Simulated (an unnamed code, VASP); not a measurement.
## AlN: VASP beside the unnamed code

One calculation is typed for both programs; each brings its own data sets and cutoff. How far apart do they land?

Calculated with the unnamed code; plane waves, with VASP 6.6.1 beside it; elastic constants at PBEsol.

## Step 1: The starting structure

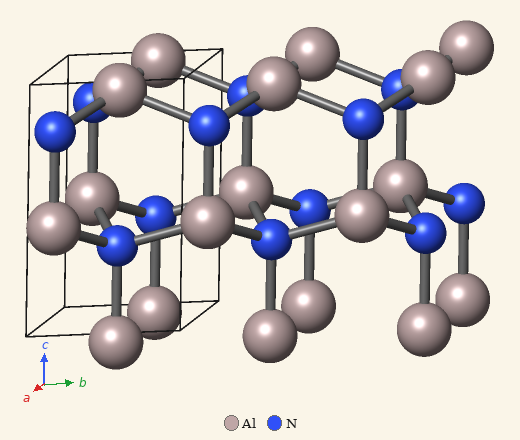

The starting structure, seen slightly off an axis (aluminium light grey, nitrogen blue). 2×3×1 cells are drawn. Some periodic images of atoms are drawn too.

## Step 2: VASP: elastic constants, PBEsol

Elastic constants are differences of stresses under small strains, so they test the stress and the mesh.

Lines of VASP's logs that name or quote its potential files are left out.

INCAR reads:

```
SYSTEM = AlN
PREC = Accurate
ENCUT = 800
EDIFF = 1E-07
NELM = 100
ISMEAR = 0
SIGMA = 0.03
LREAL = .FALSE.
ALGO = Normal
GGA = PS
NBANDS = 14
LORBIT = 11
LWAVE = .FALSE.
LCHARG = .FALSE.
KPAR = 8
IBRION = 6
NFREE = 2
POTIM = 0.015
ISIF = 3
NSW = 1
```

POSCAR reads:

```
AlN
1.0
    3.1288936044      0.0000000000      0.0000000000
   -1.5644468023      2.7097013473      0.0000000000
    0.0000000000      0.0000000000      5.0079539984
Al N
2 2
Direct
    0.6666666667      0.3333333333      0.5014918702
    0.3333333333      0.6666666667      0.0014918702
    0.6666666667      0.3333333333      0.8835081298
    0.3333333333      0.6666666667      0.3835081298
```

KPOINTS reads:

```
Automatic mesh
0
Gamma
8 8 4
0 0 0
```

Potentials, in the order of the species: Al and N (PBE family, release 64).

The run is started by

```bash
mpirun -np 8 vasp_std
```

Numbers of over 12 decimals in the logs are rounded to 6 here.

Log:

```text
[banner, memory and clock lines left out]
running    8 mpi-ranks, on    1 nodes
 distrk:  each k-point on    1 cores,    8 groups
 distr:  one band on    1 cores,    1 groups

 POSCAR found type information on POSCAR AlN
 POSCAR found :  2 types and       4 ions
|                                                                             |
|           W    W    AA    RRRRR   N    N  II  N    N   GGGG   !!!           |
|           W    W   A  A   R    R  NN   N  II  NN   N  G    G  !!!           |
|           W    W  A    A  R    R  N N  N  II  N N  N  G       !!!           |
|           W WW W  AAAAAA  RRRRR   N  N N  II  N  N N  G  GGG   !            |
|           WW  WW  A    A  R   R   N   NN  II  N   NN  G    G                |
|           W    W  A    A  R    R  N    N  II  N    N   GGGG   !!!           |
|                                                                             |
|     For optimal performance we recommend to set                             |
|       NCORE = 2 up to number-of-cores-per-socket                            |
|     NCORE specifies how many cores store one orbital (NPAR=cpu/NCORE).      |
|     This setting can greatly improve the performance of VASP for DFT.       |
|     The default, NCORE=1 might be grossly inefficient on modern             |
|     multi-core architectures or massively parallel machines. Do your        |
|     Unfortunately you need to use the default for GW and RPA                |
|     calculations (for HF NCORE is supported but not extensively tested      |
|     yet).                                                                   |
|                                                                             |

|                                                                             |
|               ----> ADVICE to this user running VASP <----                  |
|                                                                             |
|     You enforced a specific xc type in the INCAR file but a different       |
|     [... a line on the potential file left out ...]
|     I HOPE YOU KNOW WHAT YOU ARE DOING!                                     |
|                                                                             |

 LDA part: xc-table for (Slater+PW92), standard interpolation
 POSCAR, INCAR and KPOINTS ok, starting setup
 FFT: planning ... GRIDC
 FFT: planning ... GRID_SOFT
 FFT: planning ... GRID
 WAVECAR not read
 entering main loop
       N       E                     dE             d eps       ncg     rms          rms(c)
DAV:   1     0.676198018067E+02    0.67620E+02   -0.97427E+03   840   0.146E+03
DAV:   2    -0.295446322701E+02   -0.97164E+02   -0.87963E+02  1124   0.281E+02
DAV:   3    -0.356514270392E+02   -0.61068E+01   -0.60698E+01  1170   0.750E+01
DAV:   4    -0.357169823549E+02   -0.65555E-01   -0.65539E-01   942   0.942E+00
DAV:   5    -0.357179465364E+02   -0.96418E-03   -0.96408E-03  1164   0.112E+00    0.116E+01
DAV:   6    -0.313541808939E+02    0.43638E+01   -0.11926E+01  1098   0.296E+01    0.409E+00
DAV:   7    -0.313576566192E+02   -0.34757E-02   -0.76993E-01   936   0.653E+00    0.283E+00
DAV:   8    -0.313261255352E+02    0.31531E-01   -0.87907E-02  1014   0.320E+00    0.588E-01
DAV:   9    -0.313199792551E+02    0.61463E-02   -0.18291E-02  1176   0.116E+00    0.261E-01
DAV:  10    -0.313204852077E+02   -0.50595E-03   -0.27084E-03   960   0.401E-01    0.197E-01
DAV:  11    -0.313203012062E+02    0.18400E-03   -0.40934E-04  1134   0.171E-01    0.403E-02
DAV:  12    -0.313203002239E+02    0.98225E-06   -0.14482E-05  1056   0.379E-02    0.109E-02
DAV:  13    -0.313202992584E+02    0.96559E-06   -0.91644E-06  1146   0.276E-02    0.501E-03
DAV:  14    -0.313202991810E+02    0.77390E-07   -0.44399E-07   996   0.538E-03
   1 F= -.31320299E+02 E0= -.31320299E+02  d E =-.312307E-14
[... from here on, the cycles between the ionic steps are left out ...]
  12 F= -.31316595E+02 E0= -.31316595E+02  d E =-.978784E-11
  13 F= -.31316596E+02 E0= -.31316596E+02  d E =-.105773E-10
  14 F= -.31318606E+02 E0= -.31318606E+02  d E =-.126006E-11
  15 F= -.31318606E+02 E0= -.31318606E+02  d E =-.118311E-11
  16 F= -.31318099E+02 E0= -.31318099E+02  d E =-.115125E-15
  17 F= -.31317961E+02 E0= -.31317961E+02  d E =-.421372E-22
  18 F= -.31318601E+02 E0= -.31318601E+02  d E =-.842755E-11
  19 F= -.31318601E+02 E0= -.31318601E+02  d E =-.954327E-12
  20 F= -.31318114E+02 E0= -.31318114E+02  d E =-.119797E-22
 Finite differences progress:
  Degree of freedom:  10/ 10
  Displacement:        1/  2
  Total:              19/ 20
 bond charge predicted
       N       E                     dE             d eps       ncg     rms          rms(c)
DAV:   1    -0.313204655403E+02   -0.23517E-02   -0.32958E+00   980   0.143E+01    0.293E-01
DAV:   2    -0.313190749790E+02    0.13906E-02   -0.22473E-02  1298   0.137E+00    0.137E-01
DAV:   3    -0.313182438503E+02    0.83113E-03   -0.20239E-03  1184   0.450E-01    0.384E-02
DAV:   4    -0.313182710465E+02   -0.27196E-04   -0.49970E-04  1298   0.196E-01    0.251E-02
DAV:   5    -0.313182675327E+02    0.35139E-05   -0.55331E-06  1328   0.247E-02    0.122E-02
DAV:   6    -0.313182669788E+02    0.55384E-06   -0.15232E-06  1216   0.122E-02    0.246E-03
DAV:   7    -0.313182669664E+02    0.12431E-07   -0.16663E-07  1116   0.545E-03
  21 F= -.31318267E+02 E0= -.31318267E+02  d E =-.443522E-16
 Finite differences progress:
  Degree of freedom:  10/ 10
  Displacement:        2/  2
  Total:              20/ 20
```

OUTCAR, selected parts (step 2):

```text
ion  position               nearest neighbor table
   1  0.667  0.333  0.501-   4 1.90   4 1.90   4 1.90   3 1.91   2 3.09   2 3.09   2 3.09   2 3.09
                             2 3.09   2 3.09
   2  0.333  0.667  0.001-   3 1.90   3 1.90   3 1.90   4 1.91   1 3.09   1 3.09   1 3.09   1 3.09
                             1 3.09   1 3.09
   3  0.667  0.333  0.884-   2 1.90   2 1.90   2 1.90   1 1.91
   4  0.333  0.667  0.384-   1 1.90   1 1.90   1 1.90   2 1.91

  LATTYP: Found a hexagonal cell.
 ALAT       =     3.1288936044
 C/A-ratio  =     1.6005510674

 Subroutine GETGRP returns: Found 12 space group operations
 (whereof  6 operations were pure point group operations)

The static configuration has the point symmetry C_3v.
 The point group associated with its full space group is C_6v.

 Found     30 irreducible k-points:

   k-points           NKPTS =     30   k-points in BZ     NKDIM =     30   number of bands    NBANDS=     14

   dimension x,y,z NGX =    30 NGY =   30 NGZ =   48
   dimension x,y,z NGXF=    60 NGYF=   60 NGZF=   96

   ENCUT  =  800.0 eV  58.80 Ry    7.67 a.u.   7.22  7.22 11.55*2*pi/ulx,y,z

   NELECT =      16.0000    total number of electrons

 k-points in reciprocal lattice and weights: Automatic mesh
   0.00000000  0.00000000  0.00000000       0.004
   0.12500000  0.00000000  0.00000000       0.023
   0.25000000  0.00000000  0.00000000       0.023
   0.37500000 -0.00000000  0.00000000       0.023
   0.50000000  0.00000000  0.00000000       0.012
   0.12500000  0.12500000  0.00000000       0.023
   0.25000000  0.12500000  0.00000000       0.047
   0.37500000  0.12500000  0.00000000       0.047
   0.25000000  0.25000000  0.00000000       0.023
[...]
0.25000000  0.25000000  0.50000000       0.023
   0.37500000  0.25000000  0.50000000       0.023

 average (electrostatic) potential at core
       1 -71.5637       2 -71.6103       3 -60.1637       4 -60.1690

 E-fermi :   6.0464

 k-point     1 :       0.0000    0.0000    0.0000
  band No.  band energies     occupation
    ...
      4       5.0493      2.00000
      5       5.0493      2.00000
      6       5.7008      2.00000
      7       5.7008      2.00000
      8       5.8875      2.00000
      9       9.8961      0.00000
     10      12.3295      0.00000
     11      16.2696      0.00000
     12      16.8280      0.00000
     13      16.8280      0.00000
    ...

 k-point     2 :       0.1250    0.0000    0.0000
  band No.  band energies     occupation
    ...
      4       4.1749      2.00000
      5       4.8064      2.00000
      6       4.8664      2.00000
      7       5.6627      2.00000
      8       5.7970      2.00000
      9      10.7383      0.00000
     10      13.0654      0.00000
     11      15.4633      0.00000
     12      15.7611      0.00000
     13      17.3813      0.00000
    ...

 k-point     3 :       0.2500    0.0000    0.0000
  band No.  band energies     occupation
    ...
      4       2.4524      2.00000
      5       3.4413      2.00000
      6       4.3420      2.00000
      7       5.4501      2.00000
      8       5.4974      2.00000
      9      11.8921      0.00000
     10      13.2983      0.00000
     11      13.7889      0.00000
     12      15.7015      0.00000
     13      17.2778      0.00000
    ...

  Total       -0.8523101     -0.8523101     -0.5525453      0.0000000      0.0000000     -0.0000000
  in kB      -32.1614521    -32.1614521    -20.8499947      0.0000000      0.0000000     -0.0000000
  external PRESSURE =     -28.3909663 kB  Pullay stress =       0.0000000 kB

  energy-cutoff  :      800.00
  volume of cell :       42.46
      direct lattice vectors                 reciprocal lattice vectors
     3.128893604  0.000000000  0.000000000     0.319601791  0.184522180  0.000000000
    -1.564446802  2.709701347  0.000000000     0.000000000  0.369044360  0.000000000
     0.000000000  0.000000000  5.007953998     0.000000000  0.000000000  0.199682345

 POSITION                                       TOTAL-FORCE (eV/Angst)
 -----------------------------------------------------------------------------------
      1.56445      0.90323      2.51145        -0.000000      0.000000     -0.087771
     -0.00000      1.80647      0.00747        -0.000000      0.000000     -0.084696
      1.56445      0.90323      4.40957         0.000000      0.000000      0.281065
     -0.00000      1.80647      1.92059         0.000000     -0.000000     -0.108598
 -----------------------------------------------------------------------------------
    total drift:                               -0.000000     -0.000000      0.000918

  FREE ENERGIE OF THE ION-ELECTRON SYSTEM (eV)
  ---------------------------------------------------
  free  energy   TOTEN  =       -31.3182669664 eV

  energy  without entropy=      -31.3182669664  energy(sigma->0) =      -31.31826697

  SYMMETRIZED ELASTIC MODULI (kBar)
 Direction    XX          YY          ZZ          XY          YZ          ZX
 --------------------------------------------------------------------------------
 XX        4385.8674    971.7256    627.7716     -0.0000     -0.0000      0.0000
 YY         971.7256   4385.8674    627.7716     -0.0000      0.0000      0.0000
 ZZ         627.7716    627.7716   4327.9227     -0.0000     -0.0000      0.0000
 XY          -0.0000     -0.0000     -0.0000   1707.0709      0.0000      0.0000
 YZ          -0.0000      0.0000     -0.0000     -0.0000   1243.2253     -0.0000
 ZX           0.0000      0.0000      0.0000     -0.0000     -0.0000   1243.2254
 --------------------------------------------------------------------------------

 Eigenvectors and eigenvalues of the dynamical matrix
 ----------------------------------------------------

   1 f  =   21.095958 THz   132.549813 2PiTHz  703.685415 cm-1    87.245833 meV
             X         Y         Z           dx          dy          dz
      1.564447  0.903234  2.511448    -0.000000    0.000000   -0.008770
     -0.000000  1.806468  0.007471    -0.000000    0.000000    0.008770
      1.564447  0.903234  4.424568     0.000000   -0.000000   -0.707052
     -0.000000  1.806468  1.920591     0.000000   -0.000000    0.707052

   2 f  =   19.543562 THz   122.795819 2PiTHz  651.903042 cm-1    80.825640 meV
             X         Y         Z           dx          dy          dz
      1.564447  0.903234  2.511448     0.119191   -0.395723   -0.000000
     -0.000000  1.806468  0.007471     0.119191   -0.395723   -0.000000
      1.564447  0.903234  4.424568    -0.165472    0.549377    0.000000
     -0.000000  1.806468  1.920591    -0.165472    0.549377    0.000000

   3 f  =   19.543562 THz   122.795819 2PiTHz  651.903042 cm-1    80.825640 meV
             X         Y         Z           dx          dy          dz
      1.564447  0.903234  2.511448     0.395723    0.119191   -0.000000
     -0.000000  1.806468  0.007471     0.395723    0.119191   -0.000000
      1.564447  0.903234  4.424568    -0.549377   -0.165472    0.000000
     -0.000000  1.806468  1.920591    -0.549377   -0.165472    0.000000

   4 f  =   19.178206 THz   120.500224 2PiTHz  639.716105 cm-1    79.314653 meV
             X         Y         Z           dx          dy          dz
      1.564447  0.903234  2.511448     0.109916   -0.364923   -0.000000
     -0.000000  1.806468  0.007471    -0.109916    0.364923   -0.000000
      1.564447  0.903234  4.424568     0.171776   -0.570300    0.000000
     -0.000000  1.806468  1.920591    -0.171776    0.570300    0.000000

   5 f  =   19.178206 THz   120.500224 2PiTHz  639.716105 cm-1    79.314653 meV
             X         Y         Z           dx          dy          dz
      1.564447  0.903234  2.511448     0.364923    0.109916   -0.000000
     -0.000000  1.806468  0.007471    -0.364923   -0.109916   -0.000000
      1.564447  0.903234  4.424568     0.570300    0.171776    0.000000
     -0.000000  1.806468  1.920591    -0.570300   -0.171776    0.000000

   6 f  =   17.857855 THz   112.204212 2PiTHz  595.673926 cm-1    73.854121 meV
             X         Y         Z           dx          dy          dz
      1.564447  0.903234  2.511448     0.000000   -0.000000    0.413242
     -0.000000  1.806468  0.007471    -0.000000    0.000000    0.413242
      1.564447  0.903234  4.424568     0.000000   -0.000000   -0.573787
     -0.000000  1.806468  1.920591    -0.000000    0.000000   -0.573787

   7 f  =   16.025217 THz   100.689410 2PiTHz  534.543709 cm-1    66.274943 meV
             X         Y         Z           dx          dy          dz
      1.564447  0.903234  2.511448    -0.000000   -0.000000    0.707052
     -0.000000  1.806468  0.007471    -0.000000    0.000000   -0.707052
      1.564447  0.903234  4.424568     0.000000   -0.000000   -0.008770
     -0.000000  1.806468  1.920591     0.000000    0.000000    0.008770

   8 f  =    7.069213 THz    44.417178 2PiTHz  235.803580 cm-1    29.235905 meV
             X         Y         Z           dx          dy          dz
      1.564447  0.903234  2.511448     0.171773   -0.570301    0.000000
     -0.000000  1.806468  0.007471    -0.171773    0.570301    0.000000
      1.564447  0.903234  4.424568    -0.109914    0.364924    0.000000
     -0.000000  1.806468  1.920591     0.109914   -0.364924    0.000000

   9 f  =    7.069213 THz    44.417178 2PiTHz  235.803580 cm-1    29.235905 meV
             X         Y         Z           dx          dy          dz
      1.564447  0.903234  2.511448     0.570301    0.171773    0.000000
     -0.000000  1.806468  0.007471    -0.570301   -0.171773    0.000000
      1.564447  0.903234  4.424568    -0.364924   -0.109914    0.000000
     -0.000000  1.806468  1.920591     0.364924    0.109914    0.000000

  10 f/i=    0.000630 THz     0.003961 2PiTHz    0.021026 cm-1     0.002607 meV
             X         Y         Z           dx          dy          dz
      1.564447  0.903234  2.511448     0.083391   -0.567664    0.000000
     -0.000000  1.806468  0.007471     0.083391   -0.567664    0.000000
      1.564447  0.903234  4.424568     0.060068   -0.408895    0.000000
     -0.000000  1.806468  1.920591     0.060068   -0.408895    0.000000

  11 f/i=    0.000630 THz     0.003961 2PiTHz    0.021026 cm-1     0.002607 meV
             X         Y         Z           dx          dy          dz
      1.564447  0.903234  2.511448     0.567664    0.083391    0.000000
     -0.000000  1.806468  0.007471     0.567664    0.083391    0.000000
      1.564447  0.903234  4.424568     0.408895    0.060068    0.000000
     -0.000000  1.806468  1.920591     0.408895    0.060068    0.000000

  12 f/i=    0.001891 THz     0.011884 2PiTHz    0.063088 cm-1     0.007822 meV
             X         Y         Z           dx          dy          dz
      1.564447  0.903234  2.511448    -0.000000    0.000000    0.573787
     -0.000000  1.806468  0.007471    -0.000000    0.000000    0.573787
      1.564447  0.903234  4.424568    -0.000000    0.000000    0.413242
     -0.000000  1.806468  1.920591    -0.000000    0.000000    0.413242

 ELASTIC MODULI CONTR FROM IONIC RELAXATION (kBar)
 Direction    XX          YY          ZZ          XY          YZ          ZX
 --------------------------------------------------------------------------------
 XX        -657.7135    320.8848    374.5423      0.0000      0.0000      0.0000
 YY         320.8848   -657.7135    374.5423      0.0000      0.0000     -0.0000
 ZZ         374.5423    374.5423   -832.9573     -0.0000     -0.0000      0.0000
 XY           0.0000      0.0000     -0.0000   -489.2992      0.0000     -0.0000
 YZ           0.0000      0.0000     -0.0000      0.0000   -129.7478      0.0000
 ZX           0.0000     -0.0000      0.0000     -0.0000      0.0000   -129.7478
 --------------------------------------------------------------------------------

 TOTAL ELASTIC MODULI (kBar)
 Direction    XX          YY          ZZ          XY          YZ          ZX
 --------------------------------------------------------------------------------
 XX        3728.1539   1292.6105   1002.3139     -0.0000      0.0000      0.0000
 YY        1292.6105   3728.1539   1002.3139     -0.0000      0.0000     -0.0000
 ZZ        1002.3139   1002.3139   3494.9654     -0.0000     -0.0000      0.0000
 XY          -0.0000     -0.0000     -0.0000   1217.7717      0.0000     -0.0000
 YZ           0.0000      0.0000     -0.0000      0.0000   1113.4775     -0.0000
 ZX           0.0000     -0.0000      0.0000     -0.0000     -0.0000   1113.4776
 --------------------------------------------------------------------------------

 total charge
# of ion       s       p       d       tot
------------------------------------------
    1        0.367   0.434   0.000   0.801
    2        0.367   0.434   0.000   0.801
    3        1.213   2.581   0.000   3.794
    4        1.213   2.581   0.000   3.794
--------------------------------------------------
tot          3.158   6.031   0.000   9.189

[... 2 further parts left out ...]
```

CONTCAR:

```
AlN
   1.00000000000000
     3.1288936044000000    0.0000000000000000    0.0000000000000000
    -1.5644468023000000    2.7097013472999998    0.0000000000000000
     0.0000000000000000    0.0000000000000000    5.0079539983999997
  Al              N
     2     2
Direct
     0.6666666667000030    0.3333333332999970    0.5014918701999989
     0.3333333332999970    0.6666666667000030    0.0014918701999989
     0.6666666667000029    0.3333333332999970    0.8805128946191663
     0.3333333332999970    0.6666666667000030    0.3835081297999992
```

(Part 1 of 2 ends here.)

[Lines on the potential files, build, host, timing and source positions are cut from VASP's logs without a mark.]

[Logs are printed without paths, hosts, clocks, repeated set-up lines and the standing remarks that a program may print on its own settings, such as how far it seeks lower states.]

[Hosts, paths, dates, database ids (printed as entryN), source tags and the programs' standing remarks are cut or masked in the printed files.]
